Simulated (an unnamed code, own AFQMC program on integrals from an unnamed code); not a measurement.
# CH2Si (singlet): quantum Monte Carlo beside coupled cluster at distance Si1–C2 = 3.747 Å, cc-pVDZ, part 2 of 2

unnamed code, Gaussian basis, and an in-house AFQMC program on its integrals; all values are calculated; cc-pVDZ, frozen cores.

### 12 CCSDT(Q) on UHF

File in.yaml:

```yaml
crystal:
  periodic: [false, false, false]
  atoms:
    - {symbol: Si, position_ang: [0.000000, 0.000000, 1.276838]}
    - {symbol: C, position_ang: [0.000000, 0.000000, -2.470162]}
    - {symbol: H, position_ang: [0.000000, -0.909276, -3.071730]}
    - {symbol: H, position_ang: [0.000000, 0.909276, -3.071730]}
basis:
  gaussian: {orbitals: cc-pVDZ}
magnetization: {spin_polarized: true, initial_magnetization: 0}
correlation: {method: ccsdt_q, electrons: outside_noble_gas}
```

Launch:

```console
$ dft run in.yaml --threads 1 --pin off --events-out ev --progress --plain --max-ram 1382MiB
```

Standard output, shortened:

```text
Functional definition: HF
  name "HF"
  cite "Fock, Z. Phys. 61, 126 (1930) doi:10.1007/BF01340294"
  parent pbe
[...]
752 factors; integrals over basis functions are off by at most 2.3e-7 eV
[...]
mean field -8919.12324794 eV, -327.7717337629 hartree, gradient 1.3e-10 eV, S^2 1.988139; 38 other end points of the search recorded, 0 dependent functions left out
determinant -8919.12324794 eV, -327.7717337629 hartree, with singles and doubles -8923.99026567 eV, -327.9505933656 hartree
determinant -8919.12007258 eV, -327.7716170707 hartree, with singles and doubles -8923.98745812 eV, -327.9504901900 hartree
determinant -8919.11524394 eV, -327.7714396212 hartree, with singles and doubles -8923.95427960 eV, -327.9492709020 hartree
determinant -8918.35666028 eV, -327.7435621859 hartree, with singles and doubles -8923.36478491 eV, -327.9276073714 hartree
[...]
determinant -8919.12007258 eV, -327.7716170707 hartree, with singles and doubles -8923.98910217 eV, -327.9505506078 hartree
determinant -8919.11524394 eV, -327.7714396212 hartree, with singles and doubles -8923.95426406 eV, -327.9492703308 hartree
determinant -8916.44602200 eV, -327.6733475245 hartree, with singles and doubles -8922.42466115 eV, -327.8930584607 hartree
6 core orbitals not correlated: weight in the atoms' cores, before any rotation towards them, 1.000 or more for the frozen orbitals, at most 0.000 for the correlated occupied ones
reference -8919.12324794 eV, -327.7717337629 hartree; 5, 5 occupied and 31, 31 virtual orbitals, 752 factors
second order -3.79563710 eV of doubles, -0.00000000 eV of singles
cycle   1  -4.55402992 eV  change   -7.6e-1 eV  update   7.2e-2
[...]
cycle  95  -4.99784287 eV  change   -2.5e-7 eV  update   4.3e-7
perturbative correction -0.01214405 eV, -0.0004462857 hartree
Total energy: -8924.13323487 eV, -327.9558473866 hartree
```

Run time: 60 s. Hardware: 1 thread of AMD EPYC 7R13 (Zen 3), shared host; peak memory 0.27 GiB.

From the report: ⟨S²⟩ of the determinant 1.988 (pure singlet: 0.00); correlation -5.0100 eV; T1 0.024; largest double amplitude 0.17. The determinant is far from a pure spin state, so its energy mixes those of several spin states (harmless only where they are near-degenerate, as at dissociation).

### 13 Phaseless AFQMC, CISD trial on UHF

It reads the integrals that the CCSD(T) run on this determinant wrote.

Launch:

```console
$ afqmc ham --method phaseless --trial cisd --walkers 60 --populations 1 --least-time 40 --time-step 0.005 --steps-per-block 50 --equilibration-blocks 40 --max-blocks 300 --target-error 0.00076 --factor-cut 1e-05 --start spin_pure --seed 3440 --release-times 0.24,0.51,0.99,1.62,2.4 --release-step 0.03 --release-every 4 --taylor-order 6
```

Standard output:

```text
orbitals 36  electrons 5 5  factors 251 of 406
reference energy -327.77173284 Eh
CCSD correlation -0.17891868 Eh in 21 cycles, weight of the determinant in the CISD state 0.8908
energy of the start -327.939971 Eh
 block  time / (1/Eh)  mean weight  energy / Eh
     1     0.250  1.0007  -327.942973
     2     0.500  0.9987  -327.946213
     3     0.750  0.9999  -327.950990
     4     1.000  1.0012  -327.951027
     5     1.250  1.0001  -327.954410
     6     1.500  0.9988  -327.955306
     7     1.750  1.0017  -327.958189
     8     2.000  1.0000  -327.957208
     9     2.250  1.0005  -327.957935
    10     2.500  1.0030  -327.963106
    11     2.750  1.0016  -327.961267
    16     4.000  0.9969  -327.953961
    21     5.250  1.0020  -327.959528
    26     6.500  0.9995  -327.955308
    31     7.750  0.9996  -327.955502
    36     9.000  1.0001  -327.959480
    41    10.250  1.0015  -327.956014
    46    11.500  0.9982  -327.959261
    51    12.750  1.0013  -327.956238
    56    14.000  1.0001  -327.953484
    61    15.250  0.9989  -327.954792
    66    16.500  1.0018  -327.954704
    71    17.750  1.0004  -327.956454
    76    19.000  1.0007  -327.957619
    81    20.250  1.0013  -327.958281
    86    21.500  1.0002  -327.955199
    91    22.750  1.0007  -327.954412
    96    24.000  1.0011  -327.963736
   101    25.250  1.0019  -327.949943
   106    26.500  1.0008  -327.952058
   111    27.750  0.9968  -327.957584
   116    29.000  1.0009  -327.958613
   121    30.250  0.9987  -327.952775
   126    31.500  1.0042  -327.956523
   131    32.750  0.9988  -327.955520
   136    34.000  0.9974  -327.961520
   141    35.250  0.9991  -327.956896
   146    36.500  1.0007  -327.952781
   151    37.750  1.0029  -327.952399
   156    39.000  1.0014  -327.955326
   161    40.250  0.9991  -327.953535
   166    41.500  0.9988  -327.954748
   171    42.750  0.9998  -327.955300
   176    44.000  1.0026  -327.957553
   181    45.250  0.9981  -327.957625
   186    46.500  0.9991  -327.957837
   191    47.750  1.0006  -327.959594
   196    49.000  0.9991  -327.954710
blocks merged  error / Eh  count
     1  0.000230  160
     2  0.000282  80
     4  0.000295  40
     8  0.000260  20
    16  0.000171  10
released: time / (1/Eh)  energy / Eh  error  mean overlap
  0.24  -327.956286  0.000468  0.9941
  0.51  -327.956788  0.000461  1.0058
  0.99  -327.957274  0.000527  0.9955
  1.62  -327.956225  0.000498  1.0140
  2.40  -327.957428  0.000624  0.9861
energy -327.956264 +/- 0.000295 Eh
```

Hardware: 1 thread of AMD EPYC 7R13 (Zen 3), shared host.

Energy -8924.1446 ± 0.0080 eV. Caveats: constraint bias not in the error.

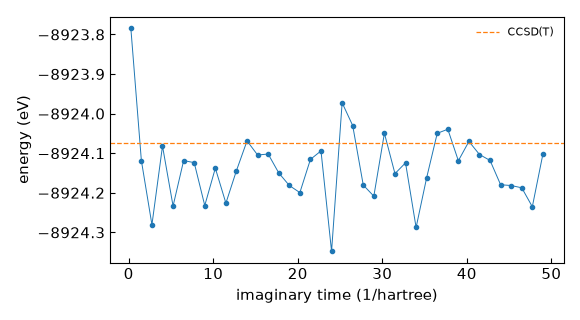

Block energies along the walk.

### 14 All levels side by side

On the UHF determinant, counted from CCSDT(Q) (a yardstick, not exact):

```tsv
level	energy (eV)	from CCSDT(Q) (kJ/mol)	statistical error (kJ/mol)
HF	-8919.1232	+483.4	
MP2	-8922.9189	+117.2	
CCSD	-8923.9918	+13.6	
CCSD(T)	-8924.0754	+5.6	
CCSDT(Q)	-8924.1332	0.0	
Phaseless AFQMC, CISD trial, step 0.005, 60 walkers	-8924.1446	-1.1	0.8
```

The functionals' totals stand on their own zeros and serve differences with other points: PBE -8933.835 eV; r2SCAN -8938.174 eV; PBE0 -8934.845 eV; B3LYP -8940.125 eV; wB97M-V -8938.166 eV; B2PLYP -8934.903 eV.

### 15 Summary of results

What follows sums up all 2 parts.

| quantity | value |
| --- | --- |
| CCSD(T) on UHF from CCSDT(Q) | +5.6 kJ/mol |
| Phaseless AFQMC, CISD trial on UHF from CCSDT(Q) | -1.1 ± 0.8 kJ/mol |

In words: On UHF the phaseless walk with the CISD trial lies -1.1 kJ/mol from CCSDT(Q), within three error bars. Error bars are statistical and leave out the constraint, the time step and what remains of the start.
